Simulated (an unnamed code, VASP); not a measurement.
**GaN: VASP beside the unnamed code**

Wanted: the spread between two codes on one cell, functional and k mesh.

Method: plane waves, with VASP 6.6.1 beside it; band structure at LDA, in the unnamed code.

### 1. Starting point

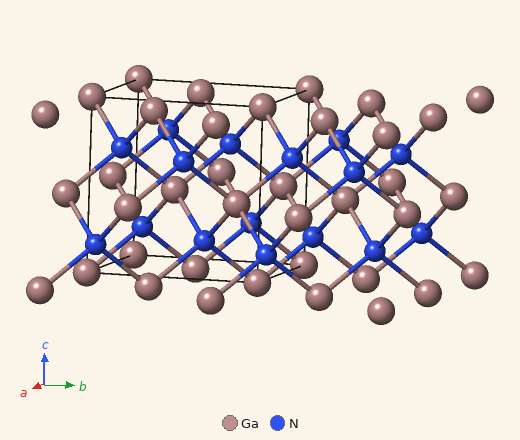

Start, viewed slightly off an axis; gallium pink, nitrogen blue. 2×2×1 cells are drawn. This picture shows the conventional cell, with its axes. Bonds to atoms that aren't drawn are left out. Some periodic images of atoms are drawn too.

As a file:

```cif
data_structure
_symmetry_space_group_name_H-M 'P 1'
_symmetry_Int_Tables_number 1
_cell_length_a 3.1869
_cell_length_b 3.1869
_cell_length_c 3.1869
_cell_angle_alpha 60.000
_cell_angle_beta 60.000
_cell_angle_gamma 60.000
_cell_volume 22.89
loop_
_atom_site_label
_atom_site_type_symbol
_atom_site_fract_x
_atom_site_fract_y
_atom_site_fract_z
_atom_site_occupancy
Ga1 Ga 0.00000 0.00000 0.00000 1
N2 N 0.25000 0.25000 0.25000 1
```

### 2. The unnamed code: band structure, LDA

The unnamed code runs on its default PAW (the set named soft_2) files.

Levels along a path test the potential and the projectors away from the mesh points.

input.yaml

```yaml
crystal:
  lattice:
    - [0.0, 2.2535006075, 2.2535006075]
    - [2.2535006075, 0.0, 2.2535006075]
    - [2.2535006075, 2.2535006075, 0.0]
  atoms:
    - { symbol: Ga, position: [0.0, 0.0, 0.0] }
    - { symbol: "N", position: [0.25, 0.25, 0.25] }
hamiltonian:
  xc: lda
  pseudopotentials: { kind: paw }
kpoints:
  mp_grid: { grid: [10, 10, 10] }
  band_path:
    path:
      - [0.0, 0.0, 0.0]
      - [0.18182, 0.0, 0.18182]
      - [0.36364, 0.0, 0.36364]
      - [0.5, 0.0, 0.5]
      - [0.5, 0.09091, 0.59091]
      - [0.5, 0.18182, 0.68182]
      - [0.5, 0.25, 0.75]
      - [0.45455, 0.29545, 0.75]
      - [0.40909, 0.34091, 0.75]
      - [0.375, 0.375, 0.75]
      - [0.20455, 0.20455, 0.40909]
      - [0.06818, 0.06818, 0.13636]
      - [0.04545, 0.04545, 0.04545]
      - [0.22727, 0.22727, 0.22727]
      - [0.40909, 0.40909, 0.40909]
      - [0.51136, 0.47727, 0.51136]
      - [0.55682, 0.38636, 0.55682]
      - [0.60227, 0.29545, 0.60227]
      - [0.61364, 0.25, 0.63636]
      - [0.56818, 0.25, 0.68182]
      - [0.51136, 0.25, 0.73864]
      - [0.5, 0.29545, 0.70455]
      - [0.5, 0.38636, 0.61364]
      - [0.5, 0.47727, 0.52273]
      - [0.47727, 0.47727, 0.54545]
      - [0.43182, 0.43182, 0.63636]
      - [0.38636, 0.38636, 0.72727]
      - [0.60227, 0.20455, 0.60227]
      - [0.55682, 0.11364, 0.55682]
      - [0.5, 0.0, 0.5]
    npoints: 1
scf:
  occupations: { method: gaussian, width: 0.01 }
  n_extra_bands: 7
output:
  forces: true
  stress: true
  eigenvalues: true
```

Started as:

```bash
$ dft run input.yaml --threads 2 --pin off --max-ram 4608MiB --backend cpu --events-out ev --progress --plain --runs-dir out
```

Numbers of over 12 decimals in the logs are rounded to 6 here.

What it wrote:

```text
scf.n_extra_bands = 7 over 9 filled bands (N_el = 18.0): the run solves 16 bands
Engine: dft, aarch64-unknown-linux-gnu
Pseudopotentials: kind: paw
Pseudopotential: Ga, paw, valence charge 13, recommended cutoff 420 eV (normal), Ga.paw
Pseudopotential: N, paw, valence charge 5, recommended cutoff 420 eV (normal), N.paw
Functional definition: SPW92
  exchange = slater_x
  correlation = pw_c
Crystal: 2 atoms, lattice volume = 22.888 Å³
Basis set: ecut = 420 eV, 459 PW (Γ)
Bands: 16, of which v1, the nominal top of the filled ones, is band 9 counted from 1 (8 counted from 0)
Symmetry: 24 space group operations
Space group: F-43m (ITA 216), of the structure as read, at distance tolerance 2.8e-5 Å
k-points: 47 of 1000 (time reversal used)
Non-local potential: Ga, projectors of the file, l = 0: 2, l = 1: 2, l = 2: 3, l = 3: 1
Non-local potential: N, projectors of the file, l = 0: 2, l = 1: 2, l = 2: 1
PAW form: soft (Blöchl's): semilocal exchange-correlation on the pseudo side does not see the compensation charge
PAW frozen core: Ga, regenerated for the run's functional, and the local potential with it (the file was generated under x = pbe(κ = 0.804, μ = 0.219515), c = pbe(β = 0.066725))
PAW frozen core: N, regenerated for the run's functional, and the local potential with it (the file was generated under x = pbe(κ = 0.804, μ = 0.219515), c = pbe(β = 0.066725))
PAW one-centre angular grid: Ga, 590 points (default); XC on 64 Gauss nodes
PAW one-centre angular grid: N, 110 points (default); XC on 64 Gauss nodes
Initial density: superposition of atomic densities (neutral atoms: chi_scale 0, normalization atom), corrected by the library's trained network
Initial wavefunctions: pseudopotential atomic-orbital guess
Functional: x = slater, c = lda
SCF iter   1: F=—  HF=-4082.078606 eV  |F-HF|=—  |Δ(HF+E_count)|=         —  Δρ=1.33e-2  dr2=3.88e-2  ethr=1.77e-3  ⟨swp⟩=5.0  Hψ=3808  notcnv=0
preconditioner: auto → none  [insulator: Δε(μ)=1.625 eV  Ē_g=22.734 eV  σ=0.010 eV  W_gap=1.00  n_scr=8 (ndim 8)  ℏωp=32.9 eV  f_vac=0.001  D(μ)=0.00/eV (n_scr^D=0)  ε∞_Penn≈3.1]
SCF iter   2: F=—  HF=-4082.068975 eV  |F-HF|=—  |Δ(HF+E_count)|=   9.63e-3  Δρ=4.99e-3  dr2=6.47e-3  ethr=2.16e-4  ⟨swp⟩=2.0  Hψ=1331  notcnv=0  defer=108
SCF iter   3: F=—  HF=-4082.067308 eV  |F-HF|=—  |Δ(HF+E_count)|=   1.67e-3  Δρ=1.24e-3  dr2=1.71e-4  ethr=3.59e-5  ⟨swp⟩=2.7  Hψ=1147  notcnv=0  defer=110
SCF iter   4: F=—  HF=-4082.067112 eV  |F-HF|=—  |Δ(HF+E_count)|=   1.96e-4  Δρ=3.69e-4  dr2=9.44e-6  ethr=9.51e-7  ⟨swp⟩=2.0  Hψ=1284  notcnv=0  defer=110
SCF iter   5: F=—  HF=-4082.067114 eV  |F-HF|=—  |Δ(HF+E_count)|=   2.24e-6  Δρ=2.87e-5  dr2=1.14e-7  ethr=5.24e-8  ⟨swp⟩=2.0  Hψ=1065  notcnv=0  defer=110
SCF iter   6: F=-4082.067114 eV  HF=-4082.067114 eV  |F-HF|=5.27e-10  |Δ(HF+E_count)|=   1.78e-8  Δρ=4.95e-6  dr2=1.69e-9  ethr=5.56e-10  ⟨swp⟩=7.0  Hψ=2873  notcnv=0
SCF 1 converged in 6 iterations: F = -4082.067114 eV  dr2 = 1.69e-9
  greatest PAW one-centre occupation: 0.996 electrons in one spin orbital (limit 2), on the Ga atom at site 0 (counted from 0), in its partial waves of l = 2
NSCF: frozen V_eff on 30 k-points
SCF converged after 6 iterations
Free energy (F): -4082.067114 eV
Harris-Foulkes:  -4082.067114 eV  (|F-HF|=5.27e-10)
Internal energy: -4082.067114 eV  (E = F + TS)
E sigma→0 (E₀):  -4082.067114 eV
Fermi energy:    10.145952 eV
--- Per-component energies (eV) ---
  E_band       = -13.126162
  E_kinetic    = 246.491930
  E_local      = -1953.273857  (includes V_loc(G=0)·N_el)
  E_nonlocal   = 477.479940
  E_hartree    = 895.543994
  E_xc         = -127.673364
  E_vxc        = -133.992796  (∫ρ·V_xc dr)
  E_paw        = -2035.009446  (= ΣΔE_a)
  E_vpaw       = -440.919350  (= ΣTr[D̂ρ^β])
  E_aug_tail   = 0.000119  (compensation charges beyond the density's cutoff)
  E_ewald      = -1587.434954
  E_core_change = 1.808524  (= ΣΔE_core)
  E_smearing   = -0.000000  (= −TS)
  E_closure    = 0.000000  (closes the sum)
  Σ components = -4082.067114   (vs F -4082.067114, Δ=0.00e0)
--- Forces (eV/Å), atoms counted from 1 ---
  atom   1  Ga     0.00000000    -0.00000000     0.00000000
  atom   2  N     -0.00000000     0.00000000     0.00000000
  max |Σ_I F_I| component: 3.70e-17 eV/Å
--- Stress (GPa, compression-positive) ---
       -6.485313       0.000000      -0.000000
        0.000000      -6.485313       0.000000
       -0.000000       0.000000      -6.485313
  P = ⅓ Tr σ = -6.4853 GPa (-64.853 kbar)
--- Band table (eV; the first three rows and the last of 47) ---
  k-point 0: bands = [... 5 lower, -3.9908, 9.2798, 9.2798, 9.2798, 11.0121, 19.3981, 19.3981, 19.3981, ... 3 higher]
  k-point 1: bands = [... 5 lower, -3.9921, 8.1860, 9.1724, 9.1724, 11.8525, 18.8983, 19.5617, 19.5617, ... 3 higher]
  k-point 2: bands = [... 5 lower, -3.9910, 6.3673, 8.9060, 8.9060, 12.9034, 18.1283, 19.8277, 19.8277, ... 3 higher]
  k-point 46: bands = [... 5 lower, -1.8489, 3.4438, 5.6458, 5.6716, 15.0113, 17.3114, 19.8734, 20.2713, ... 3 higher]
```

The job ended after 1.6 s (2 threads of Arm Neoverse V1, shared host; peak memory 0.28 GiB; 3 s of CPU time).

### 3. VASP: band structure, LDA

The same cell, functional (in two slightly different forms), mesh and smearing now go to VASP, with its own data sets and cutoff.

Lines of VASP's logs that name or quote its potential files are left out.

INCAR

```
SYSTEM = GaN
PREC = Accurate
ENCUT = 450
EDIFF = 1E-08
NELM = 100
ISMEAR = 0
SIGMA = 0.01
LREAL = .FALSE.
ALGO = Normal
GGA = CA
NBANDS = 15
LORBIT = 11
LWAVE = .TRUE.
LCHARG = .FALSE.
KPAR = 8
```

POSCAR

```
GaN
1.0
    0.0000000000      2.2535006075      2.2535006075
    2.2535006075      0.0000000000      2.2535006075
    2.2535006075      2.2535006075      0.0000000000
Ga N
1 1
Direct
    0.0000000000      0.0000000000      0.0000000000
    0.2500000000      0.2500000000      0.2500000000
```

KPOINTS

```
Automatic mesh
0
Gamma
10 10 10
0 0 0
```

KPOINTS_OPT

```
Line mode
12
Line-mode
Reciprocal
  0.00000000   0.00000000   0.00000000 GAMMA
  0.50000000   0.00000000   0.50000000 X

  0.50000000   0.00000000   0.50000000 X
  0.50000000   0.25000000   0.75000000 W

  0.50000000   0.25000000   0.75000000 W
  0.37500000   0.37500000   0.75000000 K

  0.37500000   0.37500000   0.75000000 K
  0.00000000   0.00000000   0.00000000 GAMMA

  0.00000000   0.00000000   0.00000000 GAMMA
  0.50000000   0.50000000   0.50000000 L

  0.50000000   0.50000000   0.50000000 L
  0.62500000   0.25000000   0.62500000 U

  0.62500000   0.25000000   0.62500000 U
  0.50000000   0.25000000   0.75000000 W

  0.50000000   0.25000000   0.75000000 W
  0.50000000   0.50000000   0.50000000 L

  0.50000000   0.50000000   0.50000000 L
  0.37500000   0.37500000   0.75000000 K

  0.62500000   0.25000000   0.62500000 U
  0.50000000   0.00000000   0.50000000 X
```

Potentials, in the order of the species: Ga_d_GW and N_GW (LDA family, release 64).

Started as:

```bash
$ mpirun -np 8 vasp_std
```

What it wrote:

```text
[banner, memory and clock lines left out]
running    8 mpi-ranks, on    1 nodes
 distrk:  each k-point on    1 cores,    8 groups
 distr:  one band on    1 cores,    1 groups

 POSCAR found type information on POSCAR GaN
 POSCAR found :  2 types and       2 ions
|                                                                             |
|           W    W    AA    RRRRR   N    N  II  N    N   GGGG   !!!           |
|           W    W   A  A   R    R  NN   N  II  NN   N  G    G  !!!           |
|           W    W  A    A  R    R  N N  N  II  N N  N  G       !!!           |
|           W WW W  AAAAAA  RRRRR   N  N N  II  N  N N  G  GGG   !            |
|           WW  WW  A    A  R   R   N   NN  II  N   NN  G    G                |
|           W    W  A    A  R    R  N    N  II  N    N   GGGG   !!!           |
|                                                                             |
|     For optimal performance we recommend to set                             |
|       NCORE = 2 up to number-of-cores-per-socket                            |
|     NCORE specifies how many cores store one orbital (NPAR=cpu/NCORE).      |
|     This setting can greatly improve the performance of VASP for DFT.       |
|     The default, NCORE=1 might be grossly inefficient on modern             |
|     multi-core architectures or massively parallel machines. Do your        |
|     Unfortunately you need to use the default for GW and RPA                |
|     calculations (for HF NCORE is supported but not extensively tested      |
|     yet).                                                                   |
|                                                                             |

 LDA part: xc-table for (Slater(with rela. corr.)+CA(PZ))
 , standard interpolation
 POSCAR, INCAR and KPOINTS ok, starting setup
 FFT: planning ... GRIDC
 FFT: planning ... GRID_SOFT
 FFT: planning ... GRID
 WAVECAR not read
 entering main loop
       N       E                     dE             d eps       ncg     rms          rms(c)
DAV:   1     0.130290754004E+03    0.13029E+03   -0.10384E+04  1521   0.178E+03
DAV:   2    -0.694515005190E+01   -0.13724E+03   -0.12988E+03  1592   0.381E+02
DAV:   3    -0.157568933375E+02   -0.88117E+01   -0.87551E+01  1781   0.110E+02
DAV:   4    -0.159158280474E+02   -0.15893E+00   -0.15891E+00  1669   0.165E+01
DAV:   5    -0.159205709857E+02   -0.47429E-02   -0.47429E-02  1864   0.284E+00    0.110E+01
DAV:   6    -0.139896646066E+02    0.19309E+01   -0.52186E+00  2171   0.497E+01    0.522E+00
DAV:   7    -0.139558021112E+02    0.33862E-01   -0.28351E-01  1837   0.941E+00    0.325E+00
DAV:   8    -0.139322636745E+02    0.23538E-01   -0.69006E-02  1679   0.343E+00    0.408E-01
DAV:   9    -0.139303577018E+02    0.19060E-02   -0.72631E-03  2280   0.207E+00    0.775E-02
DAV:  10    -0.139304130839E+02   -0.55382E-04   -0.55210E-04  1721   0.360E-01    0.147E-02
DAV:  11    -0.139304075859E+02    0.54980E-05   -0.34766E-05  2349   0.136E-01    0.542E-03
DAV:  12    -0.139304077708E+02   -0.18496E-06   -0.31199E-06  1760   0.309E-02    0.195E-03
DAV:  13    -0.139304077616E+02    0.91995E-08   -0.33254E-07  2010   0.631E-03    0.227E-04
DAV:  14    -0.139304077552E+02    0.64429E-08   -0.63141E-09  1080   0.139E-03
   1 F= -.13930408E+02 E0= -.13930408E+02  d E =-.272166E-87
 Start KPOINTS_OPT (optional k-point list driver)
k-point batch [1-47\120]
       N       E                     dE             ncg
DAV:   1     0.181740509148E+04   -0.26549E+05     1591
DAV:   2    -0.399804120193E+04   -0.58154E+04     1613
DAV:   3    -0.438059244307E+04   -0.38255E+03     1774
DAV:   4    -0.438768067702E+04   -0.70882E+01     1711
DAV:   5    -0.438788850068E+04   -0.20782E+00     1850
DAV:   6    -0.438789898535E+04   -0.10485E-01     1923
DAV:   7    -0.438789931560E+04   -0.33025E-03     1996
DAV:   8    -0.438789932587E+04   -0.10269E-04     1923
DAV:   9    -0.438789932591E+04   -0.40674E-07     1542
DAV:  10    -0.438789932592E+04   -0.17808E-08     1237
[...]
k-point batch [95-120\120]
       N       E                     dE             ncg
DAV:   1     0.170205218620E+05   -0.18320E+05      860
DAV:   2     0.137611164380E+05   -0.32594E+04      885
DAV:   3     0.135438101759E+05   -0.21731E+03      976
DAV:   4     0.135398254229E+05   -0.39848E+01      913
DAV:   5     0.135397085908E+05   -0.11683E+00     1079
DAV:   6     0.135397033343E+05   -0.52565E-02     1010
DAV:   7     0.135397031990E+05   -0.13536E-03     1140
DAV:   8     0.135397031950E+05   -0.40184E-05     1066
DAV:   9     0.135397031949E+05   -0.11469E-07      869
DAV:  10     0.135397031949E+05   -0.26921E-09      747
 writing wavefunctions
```

Hardware: 8 MPI ranks of AMD EPYC 7R43 (Zen 3), shared host.

From OUTCAR (step 3):

```text
ion  position               nearest neighbor table
   1  0.000  0.000  0.000-   2 1.95   2 1.95   2 1.95   2 1.95
   2  0.250  0.250  0.250-   1 1.95   1 1.95   1 1.95   1 1.95

  LATTYP: Found a face centered cubic cell.
 ALAT       =     4.5070012150

 Subroutine GETGRP returns: Found 24 space group operations
 (whereof 24 operations were pure point group operations)

The static configuration has the point symmetry T_d .

 Found     47 irreducible k-points:

   k-points           NKPTS =     47   k-points in BZ     NKDIM =     47   number of bands    NBANDS=     15

   dimension x,y,z NGX =    24 NGY =   24 NGZ =   24
   dimension x,y,z NGXF=    48 NGYF=   48 NGZF=   48

   ENCUT  =  450.0 eV  33.07 Ry    5.75 a.u.   5.51  5.51  5.51*2*pi/ulx,y,z

   NELECT =      18.0000    total number of electrons

 k-points in reciprocal lattice and weights: Automatic mesh
   0.00000000  0.00000000  0.00000000       0.001
   0.10000000  0.00000000  0.00000000       0.008
   0.20000000  0.00000000  0.00000000       0.008
   0.30000000  0.00000000  0.00000000       0.008
   0.40000000  0.00000000  0.00000000       0.008
   0.50000000  0.00000000  0.00000000       0.004
   0.10000000  0.10000000  0.00000000       0.006
   0.20000000  0.10000000  0.00000000       0.024
   0.30000000  0.10000000  0.00000000       0.024
[...]
-0.30000000  0.40000000  0.20000000       0.024
  -0.30000000  0.50000000  0.20000000       0.012

 average (electrostatic) potential at core
       1 -64.9708       2 -64.5810

 E-fermi :   4.9663

 k-point     1 :       0.0000    0.0000    0.0000
  band No.  band energies     occupation
    ...
      5      -8.4573      2.00000
      6      -8.4573      2.00000
      7       4.8282      2.00000
      8       4.8282      2.00000
      9       4.8282      2.00000
     10       6.5779      0.00000
     11      14.9399      0.00000
     12      14.9399      0.00000
     13      14.9399      0.00000
     14      22.1636      0.00000
    ...

 k-point     2 :       0.1000    0.0000    0.0000
  band No.  band energies     occupation
    ...
      5      -8.4587      2.00000
      6      -8.4587      2.00000
      7       3.7388      2.00000
      8       4.7208      2.00000
      9       4.7208      2.00000
     10       7.4157      0.00000
     11      14.4449      0.00000
     12      15.1040      0.00000
     13      15.1040      0.00000
     14      22.1430      0.00000
    ...

 k-point     3 :       0.2000    0.0000    0.0000
  band No.  band energies     occupation
    ...
      5      -8.4575      2.00000
      6      -8.4575      2.00000
      7       1.9214      2.00000
      8       4.4564      2.00000
      9       4.4564      2.00000
     10       8.4666      0.00000
     11      13.6809      0.00000
     12      15.3710      0.00000
     13      15.3710      0.00000
     14      21.0504      0.00000
    ...

  Total       -1.0107428     -1.0107428     -1.0107428     -0.0000000      0.0000000      0.0000000
  in kB      -70.7535430    -70.7535430    -70.7535430     -0.0000000      0.0000000      0.0000000
  external PRESSURE =     -70.7535430 kB  Pullay stress =       0.0000000 kB

  energy-cutoff  :      450.00
  volume of cell :       22.89
      direct lattice vectors                 reciprocal lattice vectors
     0.000000000  2.253500607  2.253500607    -0.221877020  0.221877020  0.221877020
     2.253500607  0.000000000  2.253500607     0.221877020 -0.221877020  0.221877020
     2.253500607  2.253500607  0.000000000     0.221877020  0.221877020 -0.221877020

 POSITION                                       TOTAL-FORCE (eV/Angst)
 -----------------------------------------------------------------------------------
      0.00000      0.00000      0.00000         0.000000      0.000000      0.000000
      1.12675      1.12675      1.12675        -0.000000     -0.000000     -0.000000
 -----------------------------------------------------------------------------------
    total drift:                                0.000002      0.000002      0.000002

  FREE ENERGIE OF THE ION-ELECTRON SYSTEM (eV)
  ---------------------------------------------------
  free  energy   TOTEN  =       -13.9304077552 eV

  energy  without entropy=      -13.9304077552  energy(sigma->0) =      -13.93040776

 total charge
# of ion       s       p       d       tot
------------------------------------------
    1        0.791   0.910  10.124  11.825
    2        1.188   2.438   0.000   3.626
--------------------------------------------------
tot          1.979   3.348  10.124  15.451

[... 3 further parts left out ...]
```

The run ends at a pressure of -7.08 GPa.

### 4. Side by side

Known differences besides the PAW data sets themselves: the two LDA forms differ slightly; the cutoff is 420 eV in the unnamed code and 450 eV in VASP; the unnamed code makes its cores anew for this functional, VASP keeps those of its LDA data sets. Total energies have different zeros and are not compared.

Both answers:

| quantity | unnamed code | VASP | difference |
| --- | --- | --- | --- |
| gap over the path points (eV) | 1.732 | 1.750 | -0.017 |

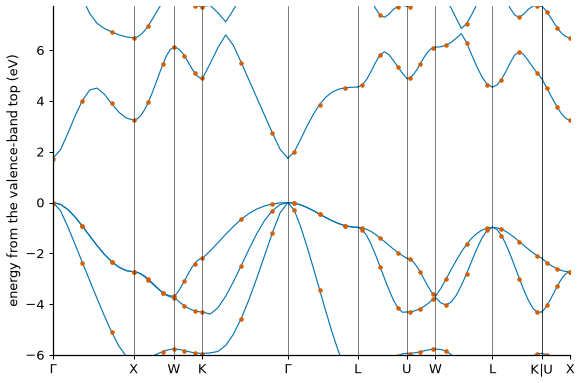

Bands from VASP (lines) and levels from the unnamed code (dots). Dots without a line are higher empty bands that the VASP plot leaves out.

Levels at points of the path, from each program's valence-band top (eV; 3 filled, then empty):

| k (reciprocal lattice) | unnamed code | VASP |
| --- | --- | --- |
| 0.000 0.000 0.000 | 0.00 0.00 0.00 1.73 10.12 | 0.00 0.00 0.00 1.75 10.11 |
| 0.182 0.000 0.182 | -2.36 -0.93 -0.93 4.01 8.04 | -2.36 -0.93 -0.93 4.02 8.04 |
| 0.364 0.000 0.364 | -5.11 -2.33 -2.33 3.90 6.71 | -5.10 -2.33 -2.33 3.89 6.72 |
| 0.500 0.000 0.500 | -6.21 -2.73 -2.73 3.26 6.48 | -6.20 -2.73 -2.73 3.25 6.49 |
| 0.500 0.091 0.591 | -6.11 -3.05 -3.02 3.96 6.95 | -6.10 -3.04 -3.01 3.95 6.96 |
| 0.500 0.182 0.682 | -5.88 -3.55 -3.54 5.46 7.88 | -5.87 -3.55 -3.54 5.45 7.91 |
| 0.500 0.250 0.750 | -5.78 -3.74 -3.69 6.12 8.22 | -5.77 -3.74 -3.69 6.12 8.25 |
| 0.455 0.295 0.750 | -5.84 -4.06 -3.09 5.79 8.00 | -5.83 -4.06 -3.09 5.79 8.02 |
| 0.409 0.341 0.750 | -5.92 -4.26 -2.40 5.12 7.76 | -5.92 -4.26 -2.40 5.11 7.78 |
| 0.375 0.375 0.750 | -5.95 -4.30 -2.20 4.89 7.71 | -5.94 -4.31 -2.19 4.88 7.73 |

Among the levels compared (up to four filled and three empty ones at each point), filled levels agree within 12 meV and empty ones within 25 meV.

### 5. What moves the difference

An all-electron run, which needs no data sets, serves as referee.

| run | difference in gap over the path points (eV) |
| --- | --- |
| as above | -0.017 |
| unnamed code's all-electron LAPW method | -0.013 |

The further unnamed-code run took 13 s on 2 threads of Arm Neoverse V1, shared host.

### 6. Results

| Quantity | Value |
| --- | --- |
| difference in gap over the path points (band structure, LDA) | -0.017 eV |

**Reading.** The difference in gap over the path points is -0.017 eV (band structure, LDA), within the 0.08 eV picked in this series as the mark of a large difference. For band structure, LDA: no further run halves the difference in gap over the path points; only the unnamed code's side was varied. The all-electron run, which needs no data set, lies 0.013 eV from VASP and 0.0047 eV from the unnamed code's PAW result, so it sides with the unnamed code. How closely two codes agree says nothing of how well the functional describes the real material.

[Lines on the potential files, build, host, timing and source positions are cut from VASP's logs without a mark.]

[Logs are printed without paths, hosts, clocks, repeated set-up lines and the standing remarks that a program may print on its own settings, such as how far it seeks lower states.]

[Hosts, paths, dates, database ids (printed as entryN), source tags and the programs' standing remarks are cut or masked in the printed files.]
